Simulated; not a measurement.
# The hydrogen interstitial H_i (antibonding, by B) in B (R-3m) at charge −1, part 2 of 2

Aim: the structure, spin and electronic states of H_i (antibonding, by B) in B (R-3m) with charge −1. The model is a cell of 96 host atoms with 1 H put in.

Plane-wave PAW DFT, PBEsol; relaxation and single points of a defect supercell at fixed charge in a uniform background.

So far: Starting point; Relaxing the atoms, PBEsol.

### 2. Relaxing the atoms, PBEsol (continued)

Level of this step: plane-wave PAW DFT, PBEsol; relaxation of all atoms of a defect supercell at fixed charge in a uniform background; PAW set soft_1.

The steps of the relaxation:

| step | energy less that of the first step (eV) | largest force component (eV/Å) |
| --- | --- | --- |
| 1 | 0.0000 | 2.1213 |
| 2 | -2.2180 | 1.5005 |
| 3 | -3.5080 | 1.1931 |
| 4 | -3.7761 | 0.8457 |
| 5 | -3.9424 | 0.3028 |
| 6 | -4.0283 | 0.2564 |
| 7 | -4.0717 | 0.2725 |
| 8 | -4.1082 | 0.3772 |
| 9 | -4.2312 | 0.4921 |
| 10 | -4.3121 | 0.5191 |
| 11 | -4.2392 | 1.8629 |
| 12 | -4.3897 | 0.2941 |
| 13 | -4.0535 | 1.6288 |
| 14 | -4.4124 | 0.2102 |
| 15 | -4.4282 | 0.1789 |
| 16 | -4.4316 | 0.0963 |
| 17 | -4.4331 | 0.0452 |
| 18 | -4.4335 | 0.0101 |
| 19 | -4.4335 | 0.0101 |

Relaxation steps 11, 13 were tried and not accepted.

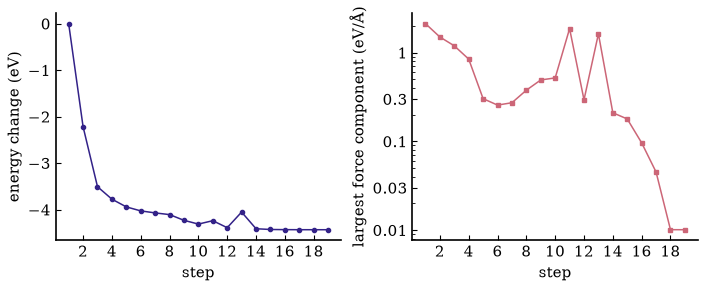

Energy and largest force along the relaxation.

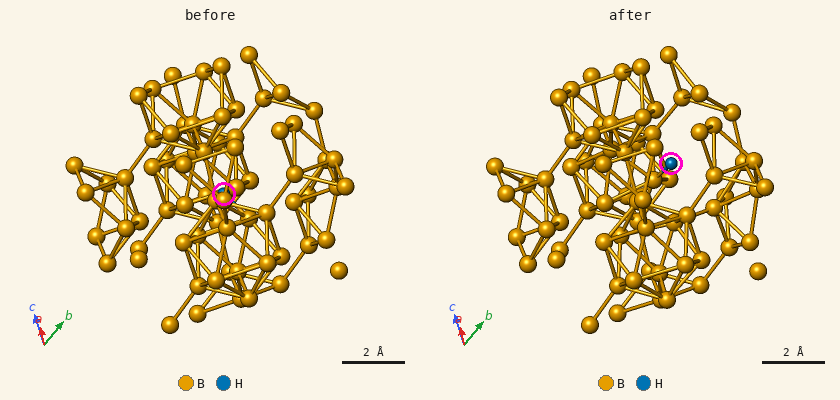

Before and after: the atoms that start within 5 Å of the centre. H97, which moves most, is ringed if it is among them. Bonds to atoms that aren't drawn are left out.

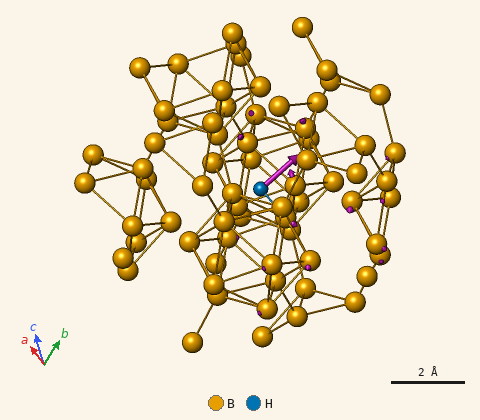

Displacements in the relaxation from the typed sites near the centre, scaled, the mean shift taken out; the longest in the cell stands for 1.46 Å. Bonds to atoms that aren't drawn are left out.

The atoms that moved most (Å, from the sites as typed, ahead of the random displacement, the mean shift of all atoms taken out):

```csv
atom,dx,dy,dz,length
H97,-1.284,-0.165,0.670,1.458
B80,0.013,-0.150,0.234,0.279
B79,0.124,0.173,-0.090,0.231
B81,-0.096,0.173,-0.090,0.218
B52,0.057,-0.179,0.051,0.195
B29,-0.030,-0.179,0.051,0.189
B95,0.098,0.136,-0.044,0.173
B94,-0.071,0.136,-0.043,0.159
```

The largest force component ends at 0.0101 eV/Å, within the tolerance of 0.02 eV/Å. The energy fell by 4.43 eV, counted from the randomly displaced start.

Neighbours of H97 at the end:

| atom | distance (Å) |
| --- | --- |
| B80 | 1.221 |
| B79 | 2.057 |
| B81 | 2.059 |
| B29 | 2.127 |
| B52 | 2.129 |
| B85 | 2.483 |
| B87 | 2.486 |
| B82 | 2.528 |
| B83 | 2.530 |
| B30 | 2.558 |
| B54 | 2.561 |

Among the atoms that came to bonding distance: B79–B81 1.77 Å (from 1.99); B80–H97 1.22 Å (from 1.59).

### 3. Single point on the relaxed structure

Defect states can disperse in a cell of this size, so the energy is taken again at a 2×2×2 shifted mesh, on the relaxed structure. This run also reports how far each state near the gap is spread.

The sampling is now a 2×2×2 shifted mesh.

qm1.point/input.yaml

```yaml
crystal:
  checkpoint: "../qm1.relax.run"
  host: checkpoint
total_charge: -1
basis:
  ecutwfc: 420
  xc_grid: 2
hamiltonian:
  xc: pbesol
  pseudopotentials: { kind: paw, paw: { folder: soft_1 }, xc_functional: pbe }
kpoints:
  mp_grid: { grid: [2, 2, 2], shift: [0.5, 0.5, 0.5] }
scf:
  occupations: { method: fermi_dirac, width: 0.01 }
  max_iter: 60
output:
  forces: true
  eigenvalues: true
  charged_corrections:
    epsilon: [10.4, 10.4, 7.74]
    static_epsilon: [10.58, 10.58, 7.78]
    defect_position: [0.809338, 0.54359, 0.249125]
  eigenstates: { localisation: true }
  populations: true
  band_densities: [{ bands: [v1, v1] }, { bands: [c1, c1] }]
  write_density: true
  write_potential: true
  volumetric_format: npy
checkpoint:
  read: "../qm1.relax.run"
  write: "../qm1.point.run"
  compress: false
  write_wavefunctions: false
  write_every: 100000
```

Started as:

```bash
$ dft run input.yaml --threads 4 --pin off --max-ram 7536MiB --backend cpu --events-out ev --progress --plain --runs-dir out
```

Numbers of over 12 decimals in the logs are rounded to 6 here.

The log of the run:

```text
Error: inconsistent input (output.charged_corrections.static_epsilon): in a host of one element the moves of its sublattices along the charge's field cancel in the sum by which one of two constants is taken: a run that moves no atom types one constant, with [...]
```

Wall time 0.15 s (4 threads of Arm Neoverse V1, shared host); peak memory 0.099 GiB.

The program refused the input before any cycle.

The program's message: “Error: inconsistent input (output.charged_corrections.static_epsilon): in a host of one element the moves of its sublattices along the charge's field cancel in the sum by which one of two constants is …”

### 4. Outcome

```json
{
  "charge": "−1",
  "total moment": "none, the run has no spin polarisation",
  "energy gained in the first finished relaxation of this state as set up": "4.43 eV, from the start as set up",
  "largest displacement from the places given at the start": "1.46 Å",
  "neighbours of H97": "B 1.22, B 2.06, B 2.06, B 2.13, B 2.13, B 2.48, B 2.49, B 2.53, B 2.53 Å"
}
```

In words: At charge −1 the cell relaxes by 4.43 eV from its start (a figure that depends in part on that start) in its first finished relaxation; after the last one (PBEsol) atoms stand up to 1.46 Å from the places given at the start. The energy fell by 4.433 eV from the randomly displaced start; against the sites as typed, H97 ends farthest off, by 1.46 Å, once the mean shift is taken out. H97 ends 1.46 Å from where it was put, so the defect's name tells the start alone. The character of the states at the filling edge was not obtained, because no run with that analysis finished for this charge. Keep in mind: one k-point off the zone centre stands for the whole zone; PBEsol makes the gap too small and tends to spread out bound carriers.

[Logs are printed without paths, hosts, clocks, repeated set-up lines and the standing remarks that a program may print on its own settings, such as how far it seeks lower states.]

[Hosts, paths, dates, database ids (printed as entryN), source tags and the programs' standing remarks are cut or masked in the printed files.]

[A defect's name tells the site on which it was built; relaxed atoms can leave that site.]

[For some hosts the program warned that the k-mesh of the response run may be too coarse for force constants and the static dielectric constant; such warnings are not shown here.]
